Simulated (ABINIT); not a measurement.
# Excitons of SrTiO3 (Tausonite): kernels and approximations, part 2 of 3

Wanted: excitons and ε₂ of SrTiO3 (Tausonite), with cost.

ABINIT 10.8.3; PBE and many-body steps on it, plane waves. Known limits of the many-body steps: not at the basis limit; no spin-orbit coupling; coarse k mesh; bindings not settled in the k mesh.

So far. Step 5 (Dielectric constant by perturbation theory): The field response gives a mean ε∞ of 6.14, which the model screening below takes as its input. Step 6 (Excitons): The lowest state lies at 3.450 eV, 0.459 eV under the direct gap.

## (7) Model screening

Level of this step: Bethe-Salpeter equation on PBE with a scissors shift, plane waves, norm-conserving pseudopotentials (ABINIT).

Input file run.abi:

```
acell 3*1.0 Angstrom
rprim 
  3.905280000000 0.000000000000 0.000000000000
  0.000000000000 3.905280000000 0.000000000000
  0.000000000000 0.000000000000 3.905280000000
ntypat 3
znucl 38 22 8
natom 5
typat 1 2 3 3 3
xred 
  0.500000000000 0.500000000000 0.500000000000
  0.000000000000 0.000000000000 0.000000000000
  0.500000000000 0.000000000000 0.000000000000
  0.000000000000 0.500000000000 0.000000000000
  0.000000000000 0.000000000000 0.500000000000
pp_dirpath "pseudos"
pseudos "Sr.upf, Ti.upf, O.upf"
ecut 38
ngkpt 4 4 4
nshiftk 1
shiftk 0 0 0
kptopt 1
chksymbreak 0
istwfk *1
occopt 1
irdwfk 1
optdriver 99
bs_calctype 1
mbpt_sciss 1.646 eV
bs_loband 18
nband 23
bs_exchange_term 1
bs_coulomb_term 21
bs_coupling 0
bs_algorithm 1
bs_freq_mesh 0 7 0.05 eV
zcut 0.1 eV
ecuteps 3
ecutwfn 19
inclvkb 2
mdf_epsinf 6.14
irdden 1
indata_prefix "in"
outdata_prefix "out"
tmpdata_prefix "tmp"
```

Launch:

```
> OMP_NUM_THREADS=1 mpirun -n 8 abinit run.abi > log
```

Numbers of over 12 decimals in the logs are rounded to 6 here.

The log of the run:

```text
.Version 10.8.3 of ABINIT. v10.8.2 released Aug 2026.

 Symmetries : space group Pm -3 m (#221); Bravais cP (primitive cubic)
[... echo of the input left out ...]
== DATASET  1 ==================================================================
-   mpi_nproc: 8, omp_nthreads: 1 (-1 if OMP is not activated)

--- !DatasetInfo
iteration_state: {dtset: 1, }
dimensions: {natom: 5, nkpt: 10, mband: 23, nsppol: 1, nspinor: 1, nspden: 1, mpw: 1622, }
cutoff_energies: {ecut:  19.0, pawecutdg:  -1.0, }
electrons: {nelect:   4.00000000E+01, charge:   0.00000000E+00, occopt:   1.00000000E+00, tsmear:   1.00000000E-02, }

 Exciton: Calculation of dielectric properties by solving the Bethe-Salpeter equation
 in frequency domain and reciprocal space on a transitions basis set.
 Based on a program developed by L. Reining, V. Olevano, F. Sottile,
 S. Albrecht, and G. Onida. Incorporated in ABINIT by M. Giantomassi.

.Using double precision arithmetic ; gwpc =  8

[... cell and pseudopotentials left out ...]
--------------------------------------------------------------------------------

 ==== K-mesh for the wavefunctions ====
 Number of points in the irreducible wedge :    10
[... list of points left out ...]
 Together with 48 symmetry operations and time-reversal symmetry
 yields    64 points in the full Brillouin Zone.

 ==== Q-mesh for the screening function ====
 Number of points in the irreducible wedge :    10
[... list of points left out ...]
 Together with 48 symmetry operations and time-reversal symmetry
 yields    64 points in the full Brillouin Zone.

 vcoul_init : cutoff-mode = AUXILIARY_FUNCTION
 q-points for optical limit:   1
     1)      0.000010    0.000020    0.000030
 setmesh: FFT mesh size selected  =    24x   24x   24
[...]
average of density, n =  0.099449
 r_s =    1.3390
 omega_plasma =   30.4198 [eV]

. Writing resonant excitonic Hamiltonian on file out_BSR; file size=   0.00 [Gb].
 Direct diagonalization of the resonant excitonic Hamiltonian, Matrix size= 576
. Using LAPACK sequential version.
 Excitonic eigenvalues in eV up to n=   32
   3.46466   3.46470   3.46471   3.46762   3.46763   3.46766   3.48692   3.48693
   3.48782   3.77847   3.77851   3.77857   3.78222   3.78224   3.78229   3.83148
   3.83148   3.83149   3.83199   3.83199   3.83200   4.04865   4.04868   4.04871
   4.04938   4.04938   4.04942   4.70076   4.70283   4.70812   4.71685   4.72038

 First excitonic eigenvalue=    3.46 [eV]
 Last  excitonic eigenvalue=    7.10 [eV]

 GW  direct gap       3.91  0.00 [eV]
 EXC direct gap       3.46  0.00 [eV]
 EXC binding energy   0.44  0.00 [eV]

 Excitonic eigenvalues up to the GW energy gap [eV]
  1 (  3.46  0.00)
  2 (  3.46  0.00)
  3 (  3.46  0.00)
[...]
20 (  3.83  0.00)
 21 (  3.83  0.00)

 Macroscopic dielectric function:
 omega [eV] <KS_RPA_nlf>  <GW_RPA_nlf>  <BSE>
   0.0000   3.1341   0.0000   2.4453   0.0000   2.6682   0.0000
   0.0500   3.1346   0.0020   2.4454   0.0006   2.6684   0.0009
   0.1000   3.1361   0.0041   2.4459   0.0011   2.6691   0.0017
[...]
0.4000   3.1670   0.0169   2.4543   0.0045   2.6822   0.0071
   0.4500   3.1760   0.0192   2.4567   0.0051   2.6860   0.0080

 Writing KS-RPA macroscopic dielectric function without local fields to file: out_RPA_NLF_MDF
 Writing GW-RPA macroscopic dielectric function without local fields to file: out_GW_NLF_MDF
 Writing EXC Macroscopic dielectric function to file: out_EXC_MDF

== END DATASET(S) ==============================================================
================================================================================

 -outvars: echo values of variables after computation  --------
           etotal      0.0000000000E+00
            nband          23
             nkpt          10
          spgroup         221
 [... the other variables as echoed above ...]

 Calculation completed.
```

Elapsed: 7.7 s, on 8 MPI ranks of Arm Neoverse V2, shared host; peak memory 0.65 GiB; 61 s of CPU time.

This step gave:

```
direct gap of the transition levels                            : 3.909 eV
transitions in the window                                      : 576
first strong exciton (over a fiftieth of the strongest listed) : 3.468 eV
lowest state                                                   : 3.465 eV
binding of the lowest state below the direct gap               : 0.4443 eV
Coulomb term of one mesh cell                                  : 0.4264 eV
```

The binding is 1.0 times the screened Coulomb term of one mesh cell (0.43 eV), so it is not shown settled.

The lowest state lies at 3.465 eV, 0.444 eV under the direct gap.

## (8) Empty states on the mesh, 6×6×6 mesh, 32 bands

This step: DFT, PBE, plane waves, norm-conserving pseudopotentials.

Changes to run.abi since step 7:

```diff
@@ -18,3 +18,3 @@
 ecut 38
-ngkpt 4 4 4
+ngkpt 6 6 6
 nshiftk 1
@@ -23,21 +23,10 @@
 chksymbreak 0
+iscf -2
+irdden 1
 istwfk *1
-occopt 1
-irdwfk 1
-optdriver 99
-bs_calctype 1
-mbpt_sciss 1.646 eV
-bs_loband 18
-nband 23
-bs_exchange_term 1
-bs_coulomb_term 21
-bs_coupling 0
-bs_algorithm 1
-bs_freq_mesh 0 7 0.05 eV
-zcut 0.1 eV
-ecuteps 3
-ecutwfn 19
-inclvkb 2
-mdf_epsinf 6.14
-irdden 1
+nband 32
+nbdbuf 4
+tolwfr 1e-09
+nstep 60
+prtvol 0
 indata_prefix "in"
```

The log of the run:

```text
.Version 10.8.3 of ABINIT. v10.8.2 released Aug 2026.

 Symmetries : space group Pm -3 m (#221); Bravais cP (primitive cubic)
[... echo of the input left out ...]
== DATASET  1 ==================================================================
-   mpi_nproc: 8, omp_nthreads: 1 (-1 if OMP is not activated)

--- !DatasetInfo
iteration_state: {dtset: 1, }
dimensions: {natom: 5, nkpt: 20, mband: 32, nsppol: 1, nspinor: 1, nspden: 1, mpw: 4632, }
cutoff_energies: {ecut:  38.0, pawecutdg:  -1.0, }
[...]
0.21165    0.24145    0.24145    0.24145    0.32460    0.32460    0.32460    0.41575
   0.41575    0.45510    0.45510    0.48395    0.56451    0.56451    0.56451    0.83879
 prteigrs : prtvol=0 or 1, do not print more k-points.

== END DATASET(S) ==============================================================
================================================================================

 -outvars: echo values of variables after computation  --------
            nband          32
             nkpt          20
          spgroup         221
 [... the other variables as echoed above ...]

 Calculation completed.
```

Elapsed: 12 s, on 8 MPI ranks; peak memory 0.55 GiB; 92 s of CPU time.

Numbers from this step:

```yaml
gap: 1.908 eV
k_of_the_valence_top: 0.5, 0.5, 0.5
k_of_the_conduction_bottom: 0, 0, 0
least_direct_gap: 2.263 eV
k_points_computed: 20
lowest_point_of_the_top_converged_band_above_the_valence_top: 6.244 eV
```

On this mesh the gap is 1.908 eV.

## (9) k mesh (6×6×6)

This step: Bethe-Salpeter equation on PBE with a scissors shift, plane waves, norm-conserving pseudopotentials.

Changes to run.abi since step 8:

```diff
@@ -23,10 +23,21 @@
 chksymbreak 0
-iscf -2
+istwfk *1
+occopt 1
+irdwfk 1
+optdriver 99
+bs_calctype 1
+mbpt_sciss 1.646 eV
+bs_loband 18
+nband 23
+bs_exchange_term 1
+bs_coulomb_term 21
+bs_coupling 0
+bs_algorithm 1
+bs_freq_mesh 0 7 0.05 eV
+zcut 0.1 eV
+ecuteps 3
+ecutwfn 19
+inclvkb 2
+mdf_epsinf 6.14
 irdden 1
-istwfk *1
-nband 32
-nbdbuf 4
-tolwfr 1e-09
-nstep 60
-prtvol 0
 indata_prefix "in"
```

The log of the run:

```text
.Version 10.8.3 of ABINIT. v10.8.2 released Aug 2026.

 Symmetries : space group Pm -3 m (#221); Bravais cP (primitive cubic)
[... echo of the input left out ...]
== DATASET  1 ==================================================================
-   mpi_nproc: 8, omp_nthreads: 1 (-1 if OMP is not activated)

--- !DatasetInfo
iteration_state: {dtset: 1, }
dimensions: {natom: 5, nkpt: 20, mband: 23, nsppol: 1, nspinor: 1, nspden: 1, mpw: 1622, }
cutoff_energies: {ecut:  19.0, pawecutdg:  -1.0, }
electrons: {nelect:   4.00000000E+01, charge:   0.00000000E+00, occopt:   1.00000000E+00, tsmear:   1.00000000E-02, }

 Exciton: Calculation of dielectric properties by solving the Bethe-Salpeter equation
 in frequency domain and reciprocal space on a transitions basis set.
 Based on a program developed by L. Reining, V. Olevano, F. Sottile,
 S. Albrecht, and G. Onida. Incorporated in ABINIT by M. Giantomassi.

.Using double precision arithmetic ; gwpc =  8

[... cell and pseudopotentials left out ...]
--------------------------------------------------------------------------------

 ==== K-mesh for the wavefunctions ====
 Number of points in the irreducible wedge :    20
[... list of points left out ...]
 Together with 48 symmetry operations and time-reversal symmetry
 yields   216 points in the full Brillouin Zone.

 ==== Q-mesh for the screening function ====
 Number of points in the irreducible wedge :    20
[... list of points left out ...]
 Together with 48 symmetry operations and time-reversal symmetry
 yields   216 points in the full Brillouin Zone.

 vcoul_init : cutoff-mode = AUXILIARY_FUNCTION
 q-points for optical limit:   1
     1)      0.000010    0.000020    0.000030
 setmesh: FFT mesh size selected  =    24x   24x   24
[...]
average of density, n =  0.099449
 r_s =    1.3390
 omega_plasma =   30.4198 [eV]

. Writing resonant excitonic Hamiltonian on file out_BSR; file size=   0.03 [Gb].
 Direct diagonalization of the resonant excitonic Hamiltonian, Matrix size= 1944
. Using LAPACK sequential version.
 Excitonic eigenvalues in eV up to n=   32
   3.60203   3.60205   3.60205   3.60371   3.60372   3.60373   3.61699   3.61699
   3.61756   3.79925   3.79928   3.79929   3.80109   3.80111   3.80112   3.81772
   3.81772   3.81772   3.81825   3.81825   3.81826   4.02936   4.02946   4.02947
   4.03139   4.03146   4.03149   4.07225   4.07225   4.07225   4.07243   4.07243

 First excitonic eigenvalue=    3.60 [eV]
 Last  excitonic eigenvalue=    7.23 [eV]

 GW  direct gap       3.91  0.00 [eV]
 EXC direct gap       3.60  0.00 [eV]
 EXC binding energy   0.31  0.00 [eV]

 Excitonic eigenvalues up to the GW energy gap [eV]
  1 (  3.60  0.00)
  2 (  3.60  0.00)
  3 (  3.60  0.00)
[...]
20 (  3.82  0.00)
 21 (  3.82  0.00)

 Macroscopic dielectric function:
 omega [eV] <KS_RPA_nlf>  <GW_RPA_nlf>  <BSE>
   0.0000   2.9877   0.0000   2.3778   0.0000   2.5762   0.0000
   0.0500   2.9881   0.0016   2.3779   0.0005   2.5763   0.0007
   0.1000   2.9893   0.0032   2.3783   0.0010   2.5769   0.0015
[...]
0.4000   3.0132   0.0130   2.3855   0.0039   2.5878   0.0059
   0.4500   3.0201   0.0147   2.3876   0.0044   2.5910   0.0067

 Writing KS-RPA macroscopic dielectric function without local fields to file: out_RPA_NLF_MDF
 Writing GW-RPA macroscopic dielectric function without local fields to file: out_GW_NLF_MDF
 Writing EXC Macroscopic dielectric function to file: out_EXC_MDF

== END DATASET(S) ==============================================================
================================================================================

 -outvars: echo values of variables after computation  --------
           etotal      0.0000000000E+00
            nband          23
             nkpt          20
          spgroup         221
 [... the other variables as echoed above ...]

 Calculation completed.
```

Run time: 69 s. Hardware: 8 MPI ranks; peak memory 0.88 GiB.

Numbers from this step:

```yaml
direct_gap_of_the_transition_levels: 3.909 eV
transitions_in_the_window: 1944
first_strong_exciton_over_a_fiftieth_of_the_strongest_listed: 3.604 eV
lowest_state: 3.602 eV
binding_of_the_lowest_state_below_the_direct_gap: 0.3070 eV
coulomb_term_of_one_mesh_cell: 0.2843 eV
```

The binding is 1.1 times the screened Coulomb term of one mesh cell (0.28 eV), so it is not shown settled.

The lowest state lies at 3.602 eV, 0.307 eV under the direct gap.

The ε₂ has structure finer than the step of the table below, so its rows give means over 0.25 eV, whole bins alone (the curve runs from 0 to 6.95 eV). Peaks (eV: height): BSE 4.050: 3.99, 4.950: 10.1, 5.550: 6.35; no electron-hole interaction 4.350: 2.92, 5.400: 8.94, 6.250: 7.31; Kohn-Sham, no shift 2.700: 2.91, 3.750: 8.94, 4.600: 7.28.

Mean over the three Cartesian directions of q; broadening 0.1 eV; transition window only. Limits: finite bands, cutoff and mesh; no spin-orbit coupling; exciton not shown settled in the k mesh. The ε₂ by photon energy; means over each step:

| photon energy (eV) | BSE | no electron-hole interaction | Kohn-Sham, no shift |
| --- | --- | --- | --- |
| 0.25 | 0.00366 | 0.00241 | 0.00799 |
| 0.50 | 0.00746 | 0.00490 | 0.0166 |
| 0.75 | 0.0116 | 0.00754 | 0.0267 |
| 1.00 | 0.0162 | 0.0104 | 0.0393 |
| 1.25 | 0.0215 | 0.0136 | 0.0570 |
| 1.50 | 0.0280 | 0.0173 | 0.0848 |
| 1.75 | 0.0362 | 0.0218 | 0.138 |
| 2.00 | 0.0470 | 0.0272 | 0.302 |
| 2.25 | 0.0620 | 0.0341 | 1.08 |
| 2.50 | 0.0846 | 0.0433 | 2.02 |
| 2.75 | 0.122 | 0.0562 | 2.40 |
| 3.00 | 0.198 | 0.0759 | 1.06 |
| 3.25 | 0.419 | 0.110 | 1.24 |
| 3.50 | 1.78 | 0.187 | 3.79 |
| 3.75 | 3.34 | 0.526 | 7.82 |
| 4.00 | 3.43 | 1.63 | 5.04 |
| 4.25 | 1.73 | 2.26 | 4.59 |
| 4.50 | 1.95 | 1.84 | 6.96 |
| 4.75 | 5.79 | 0.976 | 4.91 |
| 5.00 | 8.92 | 1.78 | 2.82 |
| 5.25 | 4.58 | 5.96 | 1.16 |
| 5.50 | 5.06 | 7.31 | 0.461 |
| 5.75 | 4.33 | 3.84 | 0.255 |
| 6.00 | 2.24 | 6.09 | 0.151 |
| 6.25 | 1.23 | 6.73 | 0.0992 |
| 6.50 | 0.649 | 3.52 | 0.0737 |
| 6.75 | 0.306 | 2.17 | 0.0575 |

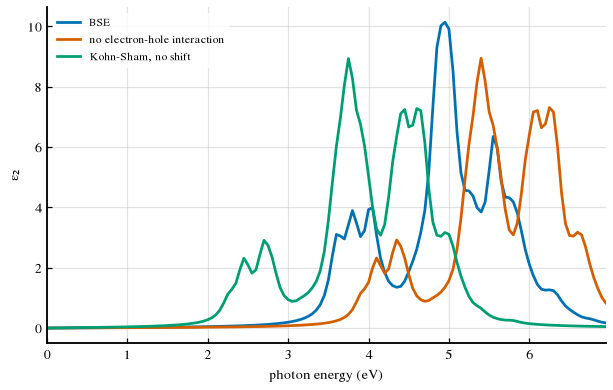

ε₂ against photon energy.

The window of bands is narrower than in the first exciton run, so this row is not like for like with it.

## (10) Empty states on the mesh, 8×8×8 mesh, 32 bands

This step: DFT, PBE, plane waves, norm-conserving pseudopotentials.

Changes to run.abi since step 9:

```diff
@@ -18,3 +18,3 @@
 ecut 38
-ngkpt 6 6 6
+ngkpt 8 8 8
 nshiftk 1
@@ -23,21 +23,10 @@
 chksymbreak 0
+iscf -2
+irdden 1
 istwfk *1
-occopt 1
-irdwfk 1
-optdriver 99
-bs_calctype 1
-mbpt_sciss 1.646 eV
-bs_loband 18
-nband 23
-bs_exchange_term 1
-bs_coulomb_term 21
-bs_coupling 0
-bs_algorithm 1
-bs_freq_mesh 0 7 0.05 eV
-zcut 0.1 eV
-ecuteps 3
-ecutwfn 19
-inclvkb 2
-mdf_epsinf 6.14
-irdden 1
+nband 32
+nbdbuf 4
+tolwfr 1e-09
+nstep 60
+prtvol 0
 indata_prefix "in"
```

The log of the run:

```text
.Version 10.8.3 of ABINIT. v10.8.2 released Aug 2026.

 Symmetries : space group Pm -3 m (#221); Bravais cP (primitive cubic)
[... echo of the input left out ...]
== DATASET  1 ==================================================================
-   mpi_nproc: 8, omp_nthreads: 1 (-1 if OMP is not activated)

--- !DatasetInfo
iteration_state: {dtset: 1, }
dimensions: {natom: 5, nkpt: 35, mband: 32, nsppol: 1, nspinor: 1, nspden: 1, mpw: 4632, }
cutoff_energies: {ecut:  38.0, pawecutdg:  -1.0, }
[...]
0.21165    0.24145    0.24145    0.24145    0.32460    0.32460    0.32460    0.41575
   0.41575    0.45510    0.45510    0.48395    0.56451    0.56451    0.56451    0.83879
 prteigrs : prtvol=0 or 1, do not print more k-points.

== END DATASET(S) ==============================================================
================================================================================

 -outvars: echo values of variables after computation  --------
            nband          32
             nkpt          35
          spgroup         221
 [... the other variables as echoed above ...]

 Calculation completed.
```

Wall time 18 s (8 MPI ranks); peak memory 0.58 GiB.

This step gave:

```
gap                                                           : 1.908 eV
k of the valence top                                          : 0.5, 0.5, 0.5
k of the conduction bottom                                    : 0, 0, 0
least direct gap                                              : 2.263 eV
k points computed                                             : 35
lowest point of the top converged band, above the valence top : 6.244 eV
```

On this mesh the gap is 1.908 eV.

## (11) k mesh (8×8×8)

This step: Bethe-Salpeter equation on PBE with a scissors shift, plane waves, norm-conserving pseudopotentials.

Changes to run.abi since step 10:

```diff
@@ -23,10 +23,21 @@
 chksymbreak 0
-iscf -2
+istwfk *1
+occopt 1
+irdwfk 1
+optdriver 99
+bs_calctype 1
+mbpt_sciss 1.646 eV
+bs_loband 18
+nband 23
+bs_exchange_term 1
+bs_coulomb_term 21
+bs_coupling 0
+bs_algorithm 1
+bs_freq_mesh 0 7 0.05 eV
+zcut 0.1 eV
+ecuteps 3
+ecutwfn 19
+inclvkb 2
+mdf_epsinf 6.14
 irdden 1
-istwfk *1
-nband 32
-nbdbuf 4
-tolwfr 1e-09
-nstep 60
-prtvol 0
 indata_prefix "in"
```

The log of the run:

```text
.Version 10.8.3 of ABINIT. v10.8.2 released Aug 2026.

 Symmetries : space group Pm -3 m (#221); Bravais cP (primitive cubic)
[... echo of the input left out ...]
== DATASET  1 ==================================================================
-   mpi_nproc: 8, omp_nthreads: 1 (-1 if OMP is not activated)

--- !DatasetInfo
iteration_state: {dtset: 1, }
dimensions: {natom: 5, nkpt: 35, mband: 23, nsppol: 1, nspinor: 1, nspden: 1, mpw: 1622, }
cutoff_energies: {ecut:  19.0, pawecutdg:  -1.0, }
[...]
Writing KS-RPA macroscopic dielectric function without local fields to file: out_RPA_NLF_MDF
 Writing GW-RPA macroscopic dielectric function without local fields to file: out_GW_NLF_MDF
 Writing EXC Macroscopic dielectric function to file: out_EXC_MDF

== END DATASET(S) ==============================================================
================================================================================

 -outvars: echo values of variables after computation  --------
           etotal      0.0000000000E+00
            nband          23
             nkpt          35
          spgroup         221
 [... the other variables as echoed above ...]

 Calculation completed.
```

Run time: 9 min. Hardware: 8 MPI ranks; peak memory 1.4 GiB; 72 min of CPU time.

Numbers from this step:

- direct gap of the transition levels: 3.909 eV
- transitions in the window: 4608
- first strong exciton (over a fiftieth of the strongest listed): 3.672 eV
- lowest state: 3.670 eV
- binding of the lowest state below the direct gap: 0.2389 eV
- Coulomb term of one mesh cell: 0.2132 eV

The binding is 1.1 times the screened Coulomb term of one mesh cell (0.21 eV), so it is not shown settled.

The lowest state lies at 3.670 eV, 0.239 eV under the direct gap.

The window of bands is narrower than in the first exciton run, so this row is not like for like with it.

## (12) Triplet (no exchange term)

Changes to run.abi since step 11:

```diff
@@ -18,3 +18,3 @@
 ecut 38
-ngkpt 8 8 8
+ngkpt 4 4 4
 nshiftk 1
@@ -29,6 +29,6 @@
 mbpt_sciss 1.646 eV
-bs_loband 18
+bs_loband 15
 nband 23
-bs_exchange_term 1
-bs_coulomb_term 21
+bs_exchange_term 0
+bs_coulomb_term 11
 bs_coupling 0
@@ -40,4 +40,3 @@
 inclvkb 2
-mdf_epsinf 6.14
-irdden 1
+irdscr 1
 indata_prefix "in"
```

The log of the run:

```text
.Version 10.8.3 of ABINIT. v10.8.2 released Aug 2026.

 Symmetries : space group Pm -3 m (#221); Bravais cP (primitive cubic)
[... echo of the input left out ...]
== DATASET  1 ==================================================================
-   mpi_nproc: 8, omp_nthreads: 1 (-1 if OMP is not activated)

--- !DatasetInfo
iteration_state: {dtset: 1, }
dimensions: {natom: 5, nkpt: 10, mband: 23, nsppol: 1, nspinor: 1, nspden: 1, mpw: 1622, }
cutoff_energies: {ecut:  19.0, pawecutdg:  -1.0, }
[...]
Writing KS-RPA macroscopic dielectric function without local fields to file: out_RPA_NLF_MDF
 Writing GW-RPA macroscopic dielectric function without local fields to file: out_GW_NLF_MDF
 Writing EXC Macroscopic dielectric function to file: out_EXC_MDF

== END DATASET(S) ==============================================================
================================================================================

 -outvars: echo values of variables after computation  --------
           etotal      0.0000000000E+00
            nband          23
             nkpt          10
          spgroup         221
 [... the other variables as echoed above ...]

 Calculation completed.
```

It took 21 s on 8 MPI ranks; peak memory 0.73 GiB; 2.8 min of CPU time.

The lowest triplet lies at 3.445 eV; without spin-orbit coupling triplets are dark, so no spectrum is read.

(Part 2 of 3 ends here.)

[Paths, hosts, dates, memory and timing lines, banners, echoed tables and standing remarks are left out of the program output.]

[Logs are printed without paths, hosts, clocks, repeated set-up lines and the standing remarks that a program may print on its own settings, such as how far it seeks lower states.]

[Runs of the session that timed out or met a known fault of the program may be left out.]

[Hosts, paths, dates, database ids (printed as entryN), source tags and the programs' standing remarks are cut or masked in the printed files.]

[G0W0 gaps are taken among the corrected bands and points alone; a level outside them can change the order at an edge.]

[Where the unnamed code stands beside ABINIT at settings called matched, ABINIT's density can come from a denser mesh and the files from another edition; pairs whose starting gaps differed by over 0.03 eV were left out, so agreement reads better than it is.]
